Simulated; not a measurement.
**The vacancy V_La in LiLaO2 (P2_1/c) at charge +1**

How does the lattice of LiLaO2 (P2_1/c) respond to V_La at charge +1, and which states lie at the filling edge? The model is a cell of 64 host atoms with 1 La taken out.

Calculated with an electronic-structure code; plane-wave PAW DFT, PBEsol and r2SCAN; relaxation and single points of a defect supercell at fixed charge in a uniform background.

### Step 1. The starting structure

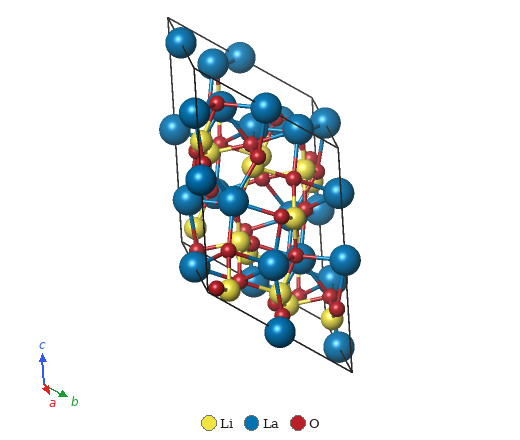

Start, viewed slightly off an axis; lithium yellow, lanthanum blue, oxygen red. Bonds to atoms that aren't drawn are left out. Some periodic images of atoms are drawn too.

The cell holds 63 atoms: 16 Li, 15 La and 32 O. Cell: a = 10.981 Å, b = 9.563 Å, c = 10.981 Å, α = 111.2°, β = 111.8°, γ = 111.1°. It derives from LiLaO2 (space group P2_1/c). Nearest the centre at fractional (0.313, 0.498, 0.614): O60 at 2.41 Å, O48 at 2.45 Å, O45 at 2.46 Å, O33 at 2.48 Å, O56 at 2.50 Å, O39 at 2.53 Å, O40 at 2.54 Å, Li7 at 2.75 Å. The cell carries charge +1.

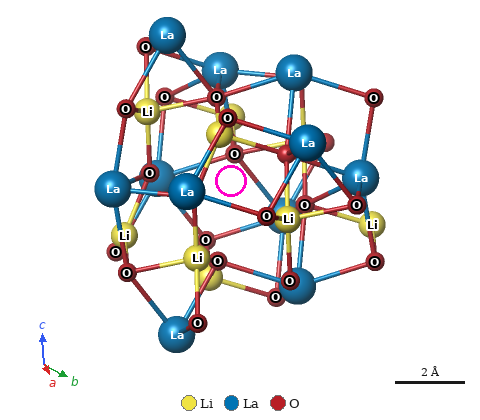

The atoms within 5 Å of the centre. A ring marks the centre wherever it is empty.

The host's dielectric constants go in as inputs: (4.50, 4.58, 4.51) for the electrons alone, principal values (19.87, 20.07, 24.42) with the ions, from a response run on this crystal (DFPT, PBEsol) at that run's own cell.

The cell's shortest repeat is 9.6 Å.

The total moment is held at 2 μB.

### Step 2. Geometry, PBEsol

Each atom starts 0.05 Å or so off its site in a random direction. Forces are taken at one point at (¼, ¼, ¼). The cell holds 1 electron fewer than the neutral one, with a uniform background that keeps it neutral on the whole. The moment is locked at 2 μB to get this spin state; other moments, where tried, are runs of their own.

qp1_M2.relax/input.yaml

```yaml
crystal:
  lattice:
    - [-7.10172383, 6.15869257, 5.67639954]
    - [4.55785073, -6.15869257, 5.72242795]
    - [7.10172383, 6.15869257, -5.67639954]
  atoms:
    - { symbol: Li, position: [0.33570452, 0.3238903, 0.34722589] }
    - { symbol: Li, position: [0.33570452, 0.8238903, 0.84722589] }
    - { symbol: Li, position: [0.83570452, 0.3238903, 0.84722589] }
    - { symbol: Li, position: [0.83570452, 0.8238903, 0.34722589] }
    - { symbol: Li, position: [0.02333559, 0.4261097, 0.26181421] }
    - { symbol: Li, position: [0.02333559, 0.9261097, 0.76181421] }
    - { symbol: Li, position: [0.52333559, 0.4261097, 0.76181421] }
    - { symbol: Li, position: [0.52333559, 0.9261097, 0.26181421] }
    - { symbol: Li, position: [0.16429548, 0.1761097, 0.65277411] }
    - { symbol: Li, position: [0.16429548, 0.6761097, 0.15277411] }
    - { symbol: Li, position: [0.66429548, 0.1761097, 0.15277411] }
    - { symbol: Li, position: [0.66429548, 0.6761097, 0.65277411] }
    - { symbol: Li, position: [0.47666441, 0.0738903, 0.73818579] }
    - { symbol: Li, position: [0.47666441, 0.5738903, 0.23818579] }
    - { symbol: Li, position: [0.97666441, 0.0738903, 0.23818579] }
    - { symbol: Li, position: [0.97666441, 0.5738903, 0.73818579] }
    - { symbol: La, position: [0.31346854, 0.49787746, 0.61403179] }
    - { symbol: La, position: [0.31346854, 0.99787746, 0.11403179] }
    - { symbol: La, position: [0.81346854, 0.49787746, 0.11403179] }
    - { symbol: La, position: [0.81346854, 0.99787746, 0.61403179] }
    - { symbol: La, position: [0.11615433, 0.25212254, 0.06559107] }
    - { symbol: La, position: [0.11615433, 0.75212254, 0.56559107] }
    - { symbol: La, position: [0.61615433, 0.25212254, 0.56559107] }
    - { symbol: La, position: [0.61615433, 0.75212254, 0.06559107] }
    - { symbol: La, position: [0.18653146, 0.00212254, 0.38596821] }
    - { symbol: La, position: [0.18653146, 0.50212254, 0.88596821] }
    - { symbol: La, position: [0.68653146, 0.00212254, 0.88596821] }
    - { symbol: La, position: [0.68653146, 0.50212254, 0.38596821] }
    - { symbol: La, position: [0.38384567, 0.24787746, 0.93440893] }
    - { symbol: La, position: [0.38384567, 0.74787746, 0.43440893] }
    - { symbol: La, position: [0.88384567, 0.24787746, 0.43440893] }
    - { symbol: La, position: [0.88384567, 0.74787746, 0.93440893] }
    - { symbol: O, position: [0.12729314, 0.05250471, 0.16469353] }
    - { symbol: O, position: [0.12729314, 0.55250471, 0.66469353] }
    - { symbol: O, position: [0.62729314, 0.05250471, 0.66469353] }
    - { symbol: O, position: [0.62729314, 0.55250471, 0.16469353] }
    - { symbol: O, position: [0.11218881, 0.19749529, 0.82478842] }
    - { symbol: O, position: [0.11218881, 0.69749529, 0.32478842] }
    - { symbol: O, position: [0.61218881, 0.19749529, 0.32478842] }
    - { symbol: O, position: [0.61218881, 0.69749529, 0.82478842] }
    - { symbol: O, position: [0.37270686, 0.44749529, 0.83530647] }
    - { symbol: O, position: [0.37270686, 0.94749529, 0.33530647] }
    - { symbol: O, position: [0.87270686, 0.44749529, 0.33530647] }
    - { symbol: O, position: [0.87270686, 0.94749529, 0.83530647] }
    - { symbol: O, position: [0.38781119, 0.30250471, 0.17521158] }
    - { symbol: O, position: [0.38781119, 0.80250471, 0.67521158] }
    - { symbol: O, position: [0.88781119, 0.30250471, 0.67521158] }
    - { symbol: O, position: [0.88781119, 0.80250471, 0.17521158] }
    - { symbol: O, position: [0.08328271, 0.18499896, 0.47130777] }
    - { symbol: O, position: [0.08328271, 0.68499896, 0.97130777] }
    - { symbol: O, position: [0.58328271, 0.18499896, 0.97130777] }
    - { symbol: O, position: [0.58328271, 0.68499896, 0.47130777] }
    - { symbol: O, position: [0.28630881, 0.06500104, 0.64828375] }
    - { symbol: O, position: [0.28630881, 0.56500104, 0.14828375] }
    - { symbol: O, position: [0.78630881, 0.06500104, 0.14828375] }
    - { symbol: O, position: [0.78630881, 0.56500104, 0.64828375] }
    - { symbol: O, position: [0.41671729, 0.31500104, 0.52869223] }
    - { symbol: O, position: [0.41671729, 0.81500104, 0.02869223] }
    - { symbol: O, position: [0.91671729, 0.31500104, 0.02869223] }
    - { symbol: O, position: [0.91671729, 0.81500104, 0.52869223] }
    - { symbol: O, position: [0.21369119, 0.43499896, 0.35171625] }
    - { symbol: O, position: [0.21369119, 0.93499896, 0.85171625] }
    - { symbol: O, position: [0.71369119, 0.43499896, 0.85171625] }
    - { symbol: O, position: [0.71369119, 0.93499896, 0.35171625] }
  supercell: [1, 1, 1]
  defects: [{ vacancy: 16 }]
total_charge: 1
basis:
  ecutwfc: 420
  xc_grid: 2
hamiltonian:
  xc: pbesol
kpoints:
  mp_grid: { grid: [1, 1, 1], shift: [0.25, 0.25, 0.25] }
magnetization:
  spin_polarized: true
  initial_magnetization: 2
  spin_locking: { lock_magnetization: hard }
scf:
  occupations: { method: fixed }
  max_iter: 80
output:
  forces: true
  charged_corrections:
    epsilon: [4.5, 4.58, 4.51]
    static_epsilon: [[20.94, 0.0, 1.74], [0.0, 19.87, 0.0], [1.74, 0.0, 23.55]]
relax:
  f_tol: 0.02
  max_steps: 80
  random_displacement: { amplitude: 0.05, seed: 2577 }
checkpoint:
  write: "../qp1_M2.relax.run"
  compress: false
  write_wavefunctions: true
  write_every: 100000
```

Started as:

```console
$ dft run input.yaml --threads 4 --pin off --max-ram 14131MiB --backend cpu --events-out ev --progress --plain --runs-dir out
```

Numbers of over 12 decimals in the logs are rounded to 6 here.

Log:

```text
[... repeated set-up lines and file paths are left out, and long positions are rounded to six places ...]
Engine: dft, aarch64-unknown-linux-gnu
Pseudopotentials: kind: paw
Pseudopotential: Li, paw, valence charge 3, recommended cutoff 420 eV (normal), Li.paw
Pseudopotential: La, paw, valence charge 11, recommended cutoff 420 eV (normal), La.paw
Pseudopotential: O, paw, valence charge 6, recommended cutoff 420 eV (normal), O.paw
Functional definition: PBEsol
  exchange = pbesol_x
  correlation = pbesol_c
Crystal: 63 atoms, lattice volume = 819.245 Å³
Basis set: ecut = 420 eV, 16015 PW (Γ), exchange–correlation on 150×128×150 points (8 copies of the dense FFT grid, shifted against one another)
Bands: 266, of which v1, the nominal top of the filled ones, is band 202 counted from 1 (201 counted from 0)
Symmetry: 1 space group operations
k-points: 1
Non-local potential: Li, projectors of the file, l = 0: 3, l = 1: 2, l = 2: 1
Non-local potential: La, projectors of the file, l = 0: 3, l = 1: 2, l = 2: 2, l = 3: 3
Non-local potential: O, projectors of the file, l = 0: 2, l = 1: 2, l = 2: 1
PAW form: soft (Blöchl's): semilocal exchange-correlation on the pseudo side does not see the compensation charge
PAW frozen core: La, regenerated for the run's functional, and the local potential with it (the file was generated under x = pbe(κ = 0.804, μ = 0.219515), c = pbe(β = 0.066725))
PAW frozen core: O, regenerated for the run's functional, and the local potential with it (the file was generated under x = pbe(κ = 0.804, μ = 0.219515), c = pbe(β = 0.066725))
PAW one-centre angular grid: Li, 110 points (default); XC on 64 Gauss nodes
PAW one-centre angular grid: La, 590 points (default); XC on 64 Gauss nodes
PAW one-centre angular grid: O, 110 points (default); XC on 64 Gauss nodes
Initial density: superposition of atomic densities (chi_scale 0.1, normalization cell, long waves kept (reshape's long-wave potential 0.29 eV rms))
Starting moments: Σ|m| = 2 μB on 63 of 63 sites
Initial wavefunctions: pseudopotential atomic-orbital guess
Functional: x = pbesol(κ = 0.804, μ = 0.123457), c = pbesol(β = 0.046)
SCF iter   1: F=—  HF=-113724.017806 eV  |F-HF|=—  |Δ(HF+E_count)|=         —  Δρ=4.78e-2 (↑3.95e-2 ↓4.78e-2)  dr2=9.61e1  dr2_m=6.43e-1  M=2.000 μB ∫|m|=2.071 μB  β_m=0.30  ethr=3.10e-3  ⟨swp⟩=4.0  Hψ=1750  notcnv=0  defer=114
preconditioner: auto → Resta (q_TF=auto, 2.425 Å⁻¹)  ε∞=6.1  [insulator: Δε(μ)=0.068 eV  Ē_g=10.668 eV  n_scr=190 (ndim 8)  ℏωp=24.0 eV  f_vac=0.002  ε∞_Penn≈6.1]
spin=Collinear: Resta preconditioning applied to the charge; magnetization (m = ρ↑ − ρ↓) channel mixes plain (no charge-response kernel on spin).
SCF iter   2: F=—  HF=-113712.878342 eV  |F-HF|=—  |Δ(HF+E_count)|=    1.11e1  Δρ=2.79e-2 (↑2.27e-2 ↓2.79e-2)  dr2=3.04e1  dr2_m=3.40e-1  M=2.000 μB ∫|m|=2.072 μB  β_m=0.32  ethr=3.10e-3  ⟨swp⟩=4.0  Hψ=956  notcnv=0  defer=120
SCF iter   3: F=—  HF=-113712.841280 eV  |F-HF|=—  |Δ(HF+E_count)|=   3.71e-2  Δρ=3.34e-2 (↑2.10e-2 ↓3.34e-2)  dr2=3.51e1  dr2_m=1.01e0  M=2.000 μB ∫|m|=2.233 μB  β_m=0.29  ethr=3.10e-3  ⟨swp⟩=3.5  Hψ=857  notcnv=0  defer=122
SCF iter   4: F=—  HF=-113710.550492 eV  |F-HF|=—  |Δ(HF+E_count)|=    2.29e0  Δρ=2.13e-2 (↑1.56e-2 ↓2.13e-2)  dr2=1.56e1  dr2_m=3.45e-1  M=2.000 μB ∫|m|=2.225 μB  β_m=0.32  ethr=3.10e-3  ⟨swp⟩=3.0  Hψ=646  notcnv=0  defer=123
SCF iter   5: F=—  HF=-113710.243175 eV  |F-HF|=—  |Δ(HF+E_count)|=   3.07e-1  Δρ=2.23e-2 (↑1.29e-2 ↓2.23e-2)  dr2=1.37e1  dr2_m=3.46e-1  M=2.000 μB ∫|m|=2.173 μB  β_m=0.27  ethr=3.10e-3  ⟨swp⟩=3.0  Hψ=551  notcnv=0  defer=123
SCF iter   6: F=—  HF=-113709.702593 eV  |F-HF|=—  |Δ(HF+E_count)|=   5.41e-1  Δρ=1.61e-2 (↑9.88e-3 ↓1.61e-2)  dr2=6.54e0  dr2_m=3.65e-1  M=2.000 μB ∫|m|=2.399 μB  β_m=0.26  ethr=3.10e-3  ⟨swp⟩=2.5  Hψ=493  notcnv=0  defer=120
SCF iter   7: F=—  HF=-113709.491534 eV  |F-HF|=—  |Δ(HF+E_count)|=   2.11e-1  Δρ=1.32e-2 (↑7.63e-3 ↓1.32e-2)  dr2=3.34e0  dr2_m=3.07e-1  M=2.000 μB ∫|m|=2.609 μB  β_m=0.34  ethr=1.62e-3  ⟨swp⟩=2.5  Hψ=424  notcnv=0  defer=122
SCF iter   8: F=—  HF=-113709.385192 eV  |F-HF|=—  |Δ(HF+E_count)|=   1.06e-1  Δρ=9.13e-3 (↑5.62e-3 ↓9.13e-3)  dr2=1.48e0  dr2_m=1.71e-1  M=2.000 μB ∫|m|=2.766 μB  β_m=0.36  ethr=8.27e-4  ⟨swp⟩=2.0  Hψ=505  notcnv=0  defer=122
SCF iter   9: F=—  HF=-113709.409889 eV  |F-HF|=—  |Δ(HF+E_count)|=   2.47e-2  Δρ=6.38e-3 (↑4.62e-3 ↓6.38e-3)  dr2=8.68e-1  dr2_m=5.92e-2  M=2.000 μB ∫|m|=2.965 μB  β_m=0.36  ethr=3.67e-4  ⟨swp⟩=2.5  Hψ=462  notcnv=0  defer=123
SCF iter  10: F=—  HF=-113709.410642 eV  |F-HF|=—  |Δ(HF+E_count)|=   7.53e-4  Δρ=8.00e-3 (↑2.52e-3 ↓8.00e-3)  dr2=9.52e-1  dr2_m=1.11e-1  M=2.000 μB ∫|m|=3.060 μB  β_m=0.32  ethr=2.15e-4  ⟨swp⟩=2.5  Hψ=453  notcnv=0  defer=124
SCF iter  11: F=—  HF=-113709.406795 eV  |F-HF|=—  |Δ(HF+E_count)|=   3.85e-3  Δρ=4.47e-3 (↑3.55e-3 ↓4.47e-3)  dr2=4.12e-1  dr2_m=6.09e-2  M=2.000 μB ∫|m|=3.180 μB  β_m=0.28  ethr=2.15e-4  ⟨swp⟩=2.0  Hψ=419  notcnv=0  defer=124
SCF iter  12: F=—  HF=-113709.407394 eV  |F-HF|=—  |Δ(HF+E_count)|=   5.98e-4  Δρ=4.06e-3 (↑2.55e-3 ↓4.06e-3)  dr2=2.51e-1  dr2_m=4.85e-2  M=2.000 μB ∫|m|=3.198 μB  β_m=0.39  ethr=1.02e-4  ⟨swp⟩=2.0  Hψ=419  notcnv=0  defer=124
[...]
relax step   8: F+E_penalty+E_count = -113711.68259571 eV  Δ(F+E_penalty+E_count) = -2.026e-2 eV  max|allowed force component| = 5.696e-2 eV/Å  Δτ_max = 0.1209 Å  (13 SCF iters, dr2 threshold 1.20e-6 eV, accepted)
relax step   9: F+E_penalty+E_count = -113711.68616825 eV  Δ(F+E_penalty+E_count) = -3.573e-3 eV  max|allowed force component| = 8.912e-2 eV/Å  Δτ_max = 0.1928 Å  (16 SCF iters, dr2 threshold 1.82e-6 eV, accepted)
relax step  10: F+E_penalty+E_count = -113711.69678770 eV  Δ(F+E_penalty+E_count) = -1.062e-2 eV  max|allowed force component| = 8.806e-2 eV/Å  Δτ_max = 0.2000 Å  (13 SCF iters, dr2 threshold 5.79e-6 eV, accepted)
relax step  11: F+E_penalty+E_count = -113711.70370409 eV  Δ(F+E_penalty+E_count) = -6.916e-3 eV  max|allowed force component| = 5.093e-2 eV/Å  Δτ_max = 0.0178 Å  (11 SCF iters, dr2 threshold 7.57e-6 eV, accepted)
relax step  12: F+E_penalty+E_count = -113711.71252744 eV  Δ(F+E_penalty+E_count) = -8.823e-3 eV  max|allowed force component| = 2.833e-2 eV/Å  Δτ_max = 0.1189 Å  (13 SCF iters, dr2 threshold 8.67e-7 eV, accepted)
relax step  13: F+E_penalty+E_count = -113711.71282253 eV  Δ(F+E_penalty+E_count) = -2.951e-4 eV  max|allowed force component| = 4.116e-2 eV/Å  Δτ_max = 0.0603 Å  (16 SCF iters, accepted)
relax step  14: F+E_penalty+E_count = -113711.71417201 eV  Δ(F+E_penalty+E_count) = -1.349e-3 eV  max|allowed force component| = 1.390e-2 eV/Å  Δτ_max = 0.0264 Å  (12 SCF iters, dr2 threshold 5.24e-7 eV, accepted)
[...]
relax step  15: F+E_penalty+E_count = -113711.71417203 eV  Δ(F+E_penalty+E_count) = -1.235e-8 eV  max|allowed force component| = 1.389e-2 eV/Å  Δτ_max = 0.0000 Å  (2 SCF iters, accepted)
NSCF: frozen V_eff on 1 k-points
the band table was solved once a step of the walk had ended and its energy, with any forces and stress, was formed, with the checks that follow a solve (2784 applications of the Hamiltonian). They found nothing against the state; [...]
SCF converged after 2 iterations
Magnetization: 2.0000 μB (203.0000 up, 201.0000 down)
Absolute magnetization: 3.4355 μB (∫|ρ↑−ρ↓|, with the PAW one-centre terms)
Spin contamination: 0.6986 ħ² per cell (⟨S²⟩ above its minimum at these occupations)
Per-site moments (μB) at R_I (Å): [(-1.831292747877474e-5, 0.749888), (-0.000474086, 0.796959), (-0.000469076, 0.779254), [... 60 left out ...]
Free energy (F): -113711.714172 eV
Harris-Foulkes:  -113711.714172 eV  (|F-HF|=3.49e-9)
Internal energy: -113711.714172 eV  (E = F + TS)
E sigma→0 (E₀):  -113711.714172 eV
Fermi energy:    7.775203 (↑ 7.727658, ↓ 7.775203) eV
--- Per-component energies (eV) ---
  E_band       = -1495.094636
  E_kinetic    = 8846.740838
  E_local      = -16905.674132  (includes V_loc(G=0)·N_el)
  E_nonlocal   = 2486.462688
  E_hartree    = 5919.885449
  E_xc         = -4602.352611
  E_vxc        = -5454.719244  (∫ρ·V_xc dr)
  E_paw        = -85121.447386  (= ΣΔE_a)
  E_vpaw       = -2307.752341  (= ΣTr[D̂ρ^β])
  E_aug_tail   = 0.077058  (compensation charges beyond the density's cutoff)
  E_ewald      = -24339.077931
  E_core_change = 3.671855  (= ΣΔE_core)
  E_smearing   = -0.000000  (= −TS)
  E_closure    = 0.000000  (closes the sum)
  E_deformation_potential = 19.775397  (in the stress; not in F)
  Σ components = -113711.714172   (vs F -113711.714172, Δ=0.00e0)
--- Forces (eV/Å), atoms counted from 1 ---
  atom   1  Li    -0.00803493    -0.00578531     0.00438056
  atom   2  Li    -0.00127620     0.00162684    -0.00008815
  [... 4 atoms left out ...]
  atom   7  Li    -0.00482519     0.00077759    -0.00789667
  [... 25 atoms left out ...]
  atom  33  O     -0.01125203     0.00201622    -0.00944704
  [... 5 atoms left out ...]
  atom  39  O     -0.00221926    -0.00340406     0.00259013
  atom  40  O      0.00023594     0.00363067     0.00222035
  [... 4 atoms left out ...]
  atom  45  O      0.00301301     0.00084428    -0.00568171
  [... 2 atoms left out ...]
  atom  48  O     -0.00439143    -0.00279701    -0.00699422
  [... 7 atoms left out ...]
  atom  56  O      0.00289494     0.00687612    -0.00949153
  [... 3 atoms left out ...]
  atom  60  O      0.00150062     0.00113745    -0.00807164
  [... 3 atoms left out ...]
  max |Σ_I F_I| component: 3.97e-5 eV/Å
--- Charged-cell corrections in eV (Makov–Payne, q = +1.000 e, ε = [[20.940, 0.000, 1.740], [0.000, 19.870, 0.000], [1.740, 0.000, 23.550]]) ---
  F (periodic)     = -113711.714172  (uncorrected; the corrections below are reported, never added to it)
  E_corr1          = +0.103348  (monopole, q²α_M/2ε̄L, of the cell on which ε is isotropic)
  F Makov-Payne    = -113711.610824  (F + E_corr1; no measured alignment; for a localised charge, not one spread in a band: unchecked)
  no potential alignment in this run, which stands beside a crystal: run the host's input off dft write-host-input, and read the two finished runs by dft place-levels (neither reads a slab, a wire or a sheet, whose cell leaves a vacuum)
--- Band table (eV) ---
  k-point 0 ↑: bands = ["-34.6476", "-34.6243", "-34.5954", "-34.5285", [... 258 left out ...] "13.4130", "13.4238", "13.4276", "13.4378"]
  k-point 0 ↓: bands = ["-34.6481", "-34.6253", "-34.5958", "-34.5309", [... 258 left out ...] "13.4170", "13.4259", "13.4301", "13.4411"]
--- Relaxed structure (15 steps of the walk, 15 accepted, 0 SCFs on fresh bases) ---
  F+E_penalty+E_count = -113711.71417203 eV   max|allowed force component| = 1.389e-2 eV/Å
  atoms:
    - { symbol: Li, position: [0.321991, 0.333083, 0.361189] }
    - { symbol: Li, position: [0.336083, 0.803929, 0.834848] }
    [... 4 atoms left out ...]
    - { symbol: Li, position: [0.443720, 0.456273, 0.712080] }
    [... 25 atoms left out ...]
    - { symbol: O, position: [0.109719, 0.569223, 0.673684] }
    [... 5 atoms left out ...]
    - { symbol: O, position: [0.630126, 0.709138, 0.838285] }
    - { symbol: O, position: [0.376333, 0.450169, 0.851866] }
    [... 4 atoms left out ...]
    - { symbol: O, position: [0.391105, 0.827649, 0.684134] }
    [... 2 atoms left out ...]
    - { symbol: O, position: [0.053862, 0.136542, 0.457519] }
    [... 7 atoms left out ...]
    - { symbol: O, position: [0.429748, 0.318914, 0.522960] }
    [... 3 atoms left out ...]
    - { symbol: O, position: [0.193567, 0.423674, 0.326812] }
    [... 3 atoms left out ...]
```

Elapsed: 8.1 min, on 4 threads of Arm Neoverse V1, shared host; peak memory 2.5 GiB.

(Part 1 of 3 ends here.)

[Logs are printed without paths, hosts, clocks, repeated set-up lines and the standing remarks that a program may print on its own settings, such as how far it seeks lower states.]

[Hosts, paths, dates, database ids (printed as entryN), source tags and the programs' standing remarks are cut or masked in the printed files.]

[A defect's name tells the site on which it was built; relaxed atoms can leave that site.]

[For some hosts the program warned that the k-mesh of the response run may be too coarse for force constants and the static dielectric constant; such warnings are not shown here.]
